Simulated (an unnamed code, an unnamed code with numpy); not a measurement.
# H: band edges, effective masses and transport, part 3 of 3

How do electrons and holes move in H? Find the band edges, their curvature and the transport coefficients against doping.

unnamed code; DFT PBEsol, scalar-relativistic, plane waves, norm-conserving pseudopotentials.

So far, gap on the ground-state mesh (eV): step 2 (a first look on a coarse mesh) 8.75; step 3 (relaxing the structure) 8.88; step 5 (tighter thresholds) 9.00; step 9 (curvature at the band edges) 9.00.

### 10. Transport from the interpolated bands

Boltzmann transport with one relaxation time: doping only moves the chemical potential, and τ drops out of the Seebeck and Hall coefficients.

This step: DFT PBEsol, scalar-relativistic, plane waves, norm-conserving pseudopotentials (unnamed code with numpy post-processing).

Numbers from this step:

| Item | Value |
| --- | --- |
| hole density-of-states mass at 300 K | 4.49 m_e, all valleys |
| electron density-of-states mass at 300 K | 2.41 m_e, all valleys; rough where light |
| gap used | 8.999 eV |

Rigid bands, constant relaxation time; rows that the mesh does not resolve are left out; y agrees with x. Transport, by row, the first 40 of 48 rows:

| T (K) | doping (cm^-3, + holes) | mu - E_VBM (eV) | S x (uV/K) | S z (uV/K) | sigma/tau x (1/(Ω m s)) | sigma/tau z (1/(Ω m s)) | kappa_e/tau x (W/(m K s)) | kappa_e/tau z (W/(m K s)) | S² sigma/tau x (W/(m K² s)) | S² sigma/tau z (W/(m K² s)) | R_H, B along z (cm³/C) | Lorenz number (1e-8 V²/K²) | conductivity mass (m_e) | minority/majority carriers | mean S with tau ~ 1/DOS (uV/K) |
| --- | --- | --- | --- | --- | --- | --- | --- | --- | --- | --- | --- | --- | --- | --- | --- |
| 300 | -1.00e21 | 9.143 | -69.7 | -72.8 | 2.51e19 | 4.28e19 | 1.69e14 | 2.91e14 | 1.22e11 | 2.27e11 | -0.00624 | 2.26 | 0.909 | 5.90e-155 | -45.8 |
| 300 | -3.00e20 | 9.056 | -135.5 | -138.4 | 7.84e18 | 1.29e19 | 4.79e13 | 8.04e13 | 1.44e11 | 2.48e11 | -0.0208 | 2.05 | 0.887 | 5.70e-153 | -101.3 |
| 300 | -1.00e20 | 9.01 | -216 | -218.7 | 2.64e18 | 4.32e18 | 1.52e13 | 2.53e13 | 1.23e11 | 2.06e11 | -0.0624 | 1.93 | 0.88 | 1.00e-151 | -175.6 |
| 300 | -3.00e19 | 8.972 | -314.3 | -316.8 | 7.96e17 | 1.30e18 | 4.43e12 | 7.38e12 | 7.87e10 | 1.30e11 | -0.208 | 1.87 | 0.878 | 1.50e-150 | -270.9 |
| 300 | -1.00e19 | 8.942 | -407.4 | -409.8 | 2.66e17 | 4.32e17 | 1.46e12 | 2.44e12 | 4.41e10 | 7.26e10 | -0.624 | 1.86 | 0.877 | 1.50e-149 | -362.9 |
| 300 | -3.00e18 | 8.91 | -510.5 | -513 | 7.97e16 | 1.30e17 | 4.38e11 | 7.30e11 | 2.08e10 | 3.41e10 | -2.08 | 1.85 | 0.877 | 1.70e-148 | -465.8 |
| 300 | -1.00e18 | 8.881 | -605 | -607.5 | 2.66e16 | 4.32e16 | 1.46e11 | 2.43e11 | 9.73e9 | 1.59e10 | -6.24 | 1.85 | 0.877 | 1.50e-147 | -560.2 |
| 300 | -1.00e17 | 8.822 | -803.4 | -805.9 | 2.66e15 | 4.32e15 | 1.46e10 | 2.43e10 | 1.72e9 | 2.81e9 | -62.4 | 1.85 | 0.877 | 1.50e-145 | -758.5 |
| 300 | 1.00e17 | 0.2011 | 891.5 | 877.5 | 3.89e14 | 1.65e15 | 2.30e9 | 8.56e9 | 3.09e8 | 1.27e9 | 56.6 | 1.81 | 3.49 | 1.50e-145 | 834.2 |
| 300 | 1.00e18 | 0.1415 | 693.1 | 679.1 | 3.89e15 | 1.65e16 | 2.30e10 | 8.56e10 | 1.87e9 | 7.59e9 | 5.66 | 1.81 | 3.49 | 1.50e-147 | 635.8 |
| 300 | 3.00e18 | 0.1131 | 598.5 | 584.5 | 1.17e16 | 4.94e16 | 6.91e10 | 2.57e11 | 4.18e9 | 1.69e10 | 1.89 | 1.81 | 3.49 | 1.70e-148 | 541.2 |
| 300 | 1.00e19 | 0.0817 | 495 | 481 | 3.89e16 | 1.64e17 | 2.31e11 | 8.57e11 | 9.54e9 | 3.81e10 | 0.566 | 1.81 | 3.49 | 1.50e-149 | 437.9 |
| 300 | 3.00e19 | 0.0525 | 401 | 387 | 1.17e17 | 4.92e17 | 6.95e11 | 2.58e12 | 1.88e10 | 7.37e10 | 0.188 | 1.82 | 3.49 | 1.60e-150 | 344.2 |
| 300 | 1.00e20 | 0.0188 | 299.7 | 285.5 | 3.90e17 | 1.63e18 | 2.35e12 | 8.66e12 | 3.50e10 | 1.33e11 | 0.0561 | 1.85 | 3.51 | 1.30e-151 | 244 |
| 300 | 3.00e20 | -0.017 | 211.5 | 197 | 1.18e18 | 4.80e18 | 7.29e12 | 2.65e13 | 5.27e10 | 1.87e11 | 0.0183 | 1.91 | 3.54 | 1.10e-152 | 158.4 |
| 300 | 1.00e21 | -0.072 | 128 | 112.5 | 3.98e18 | 1.51e19 | 2.64e13 | 9.09e13 | 6.53e10 | 1.91e11 | 0.00503 | 2.08 | 3.67 | 3.90e-154 | 79.6 |
| 600 | -1.00e21 | 9.128 | -125.5 | -132.4 | 2.44e19 | 4.25e19 | 2.95e14 | 5.45e14 | 3.85e11 | 7.45e11 | -0.00625 | 2.07 | 0.925 | 1.50e-77 | -89.4 |
| 600 | -3.00e20 | 9.024 | -211.8 | -217.7 | 7.58e18 | 1.28e19 | 8.55e13 | 1.54e14 | 3.40e11 | 6.09e11 | -0.0208 | 1.94 | 0.906 | 3.80e-76 | -169.6 |
| 600 | -1.00e20 | 8.954 | -300.8 | -306.5 | 2.55e18 | 4.29e18 | 2.80e13 | 5.00e13 | 2.31e11 | 4.03e11 | -0.0625 | 1.88 | 0.901 | 4.40e-75 | -256.1 |
| 600 | -3.00e19 | 8.887 | -402.5 | -408.1 | 7.68e17 | 1.29e18 | 8.33e12 | 1.48e13 | 1.24e11 | 2.14e11 | -0.208 | 1.86 | 0.899 | 5.40e-74 | -356.7 |
| 600 | -1.00e19 | 8.829 | -496.6 | -502.1 | 2.56e17 | 4.29e17 | 2.77e12 | 4.93e12 | 6.31e10 | 1.08e11 | -0.625 | 1.85 | 0.898 | 5.00e-73 | -450.5 |
| 600 | -3.00e18 | 8.766 | -600.1 | -605.7 | 7.68e16 | 1.29e17 | 8.30e11 | 1.48e12 | 2.77e10 | 4.72e10 | -2.08 | 1.85 | 0.898 | 5.60e-72 | -553.9 |
| 600 | -1.00e18 | 8.709 | -694.7 | -700.3 | 2.56e16 | 4.29e16 | 2.77e11 | 4.93e11 | 1.24e10 | 2.10e10 | -6.25 | 1.85 | 0.898 | 5.00e-71 | -648.5 |
| 600 | -1.00e17 | 8.59 | -893.1 | -898.7 | 2.56e15 | 4.29e15 | 2.77e10 | 4.93e10 | 2.04e9 | 3.47e9 | -62.5 | 1.85 | 0.898 | 5.00e-69 | -846.9 |
| 600 | 1.00e17 | 0.459 | 1001 | 966.9 | 4.01e14 | 1.42e15 | 5.67e9 | 1.42e10 | 4.02e8 | 1.33e9 | 42 | 1.91 | 3.8 | 5.00e-69 | 919 |
| 600 | 1.00e18 | 0.3399 | 802.2 | 768.5 | 4.01e15 | 1.42e16 | 5.67e10 | 1.42e11 | 2.58e9 | 8.41e9 | 4.2 | 1.91 | 3.8 | 5.00e-71 | 720.6 |
| 600 | 3.00e18 | 0.2831 | 707.6 | 673.9 | 1.20e16 | 4.27e16 | 1.70e11 | 4.25e11 | 6.02e9 | 1.94e10 | 1.4 | 1.91 | 3.8 | 5.60e-72 | 626 |
| 600 | 1.00e19 | 0.2207 | 604 | 570.2 | 4.01e16 | 1.42e17 | 5.67e11 | 1.42e12 | 1.46e10 | 4.63e10 | 0.419 | 1.91 | 3.8 | 5.00e-73 | 522.4 |
| 600 | 3.00e19 | 0.1634 | 509.6 | 475.8 | 1.20e17 | 4.26e17 | 1.70e12 | 4.25e12 | 3.13e10 | 9.65e10 | 0.139 | 1.91 | 3.8 | 5.50e-74 | 428 |
| 600 | 1.00e20 | 0.0995 | 407 | 373 | 4.02e17 | 1.41e18 | 5.71e12 | 1.42e13 | 6.65e10 | 1.97e11 | 0.0413 | 1.92 | 3.81 | 4.80e-75 | 325.3 |
| 600 | 3.00e20 | 0.038 | 315.5 | 280.8 | 1.21e18 | 4.18e18 | 1.73e13 | 4.26e13 | 1.20e11 | 3.30e11 | 0.0133 | 1.95 | 3.84 | 4.90e-76 | 233.6 |
| 600 | 1.00e21 | -0.0399 | 222.7 | 185.5 | 4.06e18 | 1.33e19 | 6.00e13 | 1.41e14 | 2.01e11 | 4.56e11 | 0.00355 | 2.04 | 3.95 | 3.20e-77 | 139 |
| 900 | -1.00e21 | 9.1 | -166.8 | -179.6 | 2.34e19 | 4.21e19 | 3.91e14 | 8.07e14 | 6.51e11 | 1.36e12 | -0.00628 | 1.99 | 0.952 | 1.60e-51 | -123.6 |
| 900 | -3.00e20 | 8.973 | -260.4 | -271.7 | 7.24e18 | 1.27e19 | 1.16e14 | 2.33e14 | 4.91e11 | 9.38e11 | -0.0209 | 1.9 | 0.933 | 2.80e-50 | -214.2 |
| 900 | -1.00e20 | 8.878 | -351.9 | -362.8 | 2.44e18 | 4.24e18 | 3.84e13 | 7.66e13 | 3.02e11 | 5.59e11 | -0.0628 | 1.87 | 0.928 | 2.90e-49 | -304.5 |
| 900 | -3.00e19 | 8.781 | -454.6 | -465.2 | 7.33e17 | 1.27e18 | 1.15e13 | 2.29e13 | 1.51e11 | 2.76e11 | -0.209 | 1.86 | 0.926 | 3.30e-48 | -406.6 |
| 900 | -1.00e19 | 8.694 | -548.9 | -559.5 | 2.44e17 | 4.25e17 | 3.83e12 | 7.61e12 | 7.37e10 | 1.33e11 | -0.628 | 1.86 | 0.925 | 3.00e-47 | -500.8 |
| 900 | -3.00e18 | 8.601 | -652.5 | -663.2 | 7.34e16 | 1.27e17 | 1.15e12 | 2.28e12 | 3.12e10 | 5.60e10 | -2.09 | 1.85 | 0.925 | 3.40e-46 | -604.4 |
| 900 | -1.00e18 | 8.515 | -747.2 | -757.8 | 2.45e16 | 4.25e16 | 3.83e11 | 7.60e11 | 1.37e10 | 2.44e10 | -6.28 | 1.85 | 0.925 | 3.00e-45 | -699 |
| 900 | -1.00e17 | 8.337 | -945.6 | -956.2 | 2.45e15 | 4.25e15 | 3.83e10 | 7.60e10 | 2.19e9 | 3.88e9 | -62.8 | 1.85 | 0.925 | 3.10e-43 | -897.4 |

Mean of the diagonal. The Seebeck coefficient by p-type doping:

| p-type doping (cm^-3) | 300 K (μV/K) | 600 K (μV/K) | 900 K (μV/K) |
| --- | --- | --- | --- |
| 1.0e17 | 887 | 989 | 1058 |
| 1.0e18 | 688 | 791 | 860 |
| 3.0e18 | 594 | 696 | 765 |
| 1.0e19 | 490 | 593 | 661 |
| 3.0e19 | 396 | 498 | 567 |
| 1.0e20 | 295 | 396 | 464 |
| 3.0e20 | 207 | 304 | 371 |
| 1.0e21 | 123 | 210 | 273 |

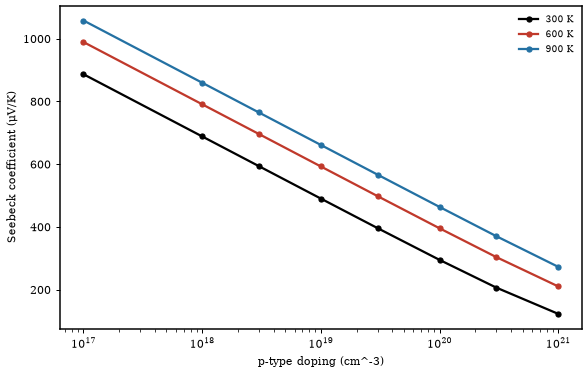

Seebeck coefficient, plotted against p-type doping.

The density of states has structure finer than the step of the table below, so its rows give means over 0.5 eV, whole bins alone (the curve runs from -1.5 to 10.5 eV). Peaks (eV: height): -0.34: 4.06, 9.62: 1.7.

Density of states against energy, zero at the valence-band maximum; means over each step:

| energy (eV) | density of states (states/eV/cell) |
| --- | --- |
| -1.0 | 0.836 |
| -0.5 | 2.49 |
| 0.0 | 0.359 |
| 0.5 | 0 |
| 1.0 | 0 |
| 1.5 | 0 |
| 2.0 | 0 |
| 2.5 | 0 |
| 3.0 | 0 |
| 3.5 | 0 |
| 4.0 | 0 |
| 4.5 | 0 |
| 5.0 | 0 |
| 5.5 | 0 |
| 6.0 | 0 |
| 6.5 | 0 |
| 7.0 | 0 |
| 7.5 | 0 |
| 8.0 | 0 |
| 8.5 | 0 |
| 9.0 | 0.128 |
| 9.5 | 0.924 |
| 10.0 | 0.957 |

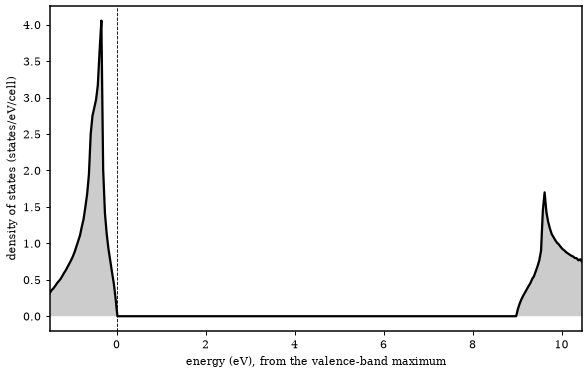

Density of states against energy.

Settings: bands on 16×16×16 points, 2118 star functions (5 a point), sums on 90×90×105; no shift of the gap.

The thermal density-of-states mass of electrons, 2.4 mₑ, agrees with 2.4 mₑ from the curvature and the valley count.

### 11. Summary of results

```json
{
  "gap": "8.999 eV, indirect",
  "valence-band maximum": "M",
  "conduction-band minimum": "N",
  "electron masses (mₑ)": "0.535, 1.08, 1.46",
  "electron valleys": "4",
  "hole masses (mₑ)": "1.51, 7.62, 7.62",
  "Seebeck coefficient at 300 K, n-type 1e19 cm⁻³ (x, y, z)": "-407, -407, -410 µV/K",
  "Seebeck coefficient at 300 K, p-type 1e19 cm⁻³ (x, y, z)": "495, 495, 481 µV/K"
}
```

In words: H has an indirect gap of 9.00 eV at this level, from M to N, with conductivity masses of 0.86 mₑ (from the curvature) for electrons and 3.2 mₑ for holes. The conduction valley is anisotropic: its heaviest mass is 2.7 times its lightest. At 1e20 cm⁻³ and 300 K the power factor over τ is larger for electrons, by a factor of 2.2; equal relaxation times are assumed, which favours heavy bands. Between 1e17 and 1e18 cm⁻³ the Seebeck coefficient of holes falls by 198 µV/K, the (k/e) ln 10 = 198 µV/K a decade of a non-degenerate gas. Semilocal functionals usually give gaps that are too small, and light masses that are too light along with them.

Measured cost of this study's runs, whether or not they are used above (unnamed code, PBEsol, H, 2 atoms, cutoff 979.6 eV), all on 4 threads of Intel Xeon at 2.50GHz (Skylake/Cascade Lake), shared host:

| run | k-mesh | dense mesh | runs | wall time |
| --- | --- | --- | --- | --- |
| SCF | 8×8×8 | – | 1 | 3.7 s |
| cell relaxation | 10×10×10 | – | 3 | 14 to 68 s each |
| SCF, dense-mesh levels and bands, from a saved state | 10×10×10 | 16×16×16 | 1 | 12 s |
| SCF and states at listed k-points, from a saved state | 10×10×10 | – | 3 | 4.8 to 9.5 s each |

Each time is that of one step. Some steps read the files of earlier runs, which need not all be listed here.

[Launcher and loader lines and one remark on files are left out of these logs.]

[Logs are printed without paths, hosts, clocks, repeated set-up lines and the standing remarks that a program may print on its own settings, such as how far it seeks lower states.]

[Hosts, paths, dates, database ids (printed as entryN), source tags and the programs' standing remarks are cut or masked in the printed files.]
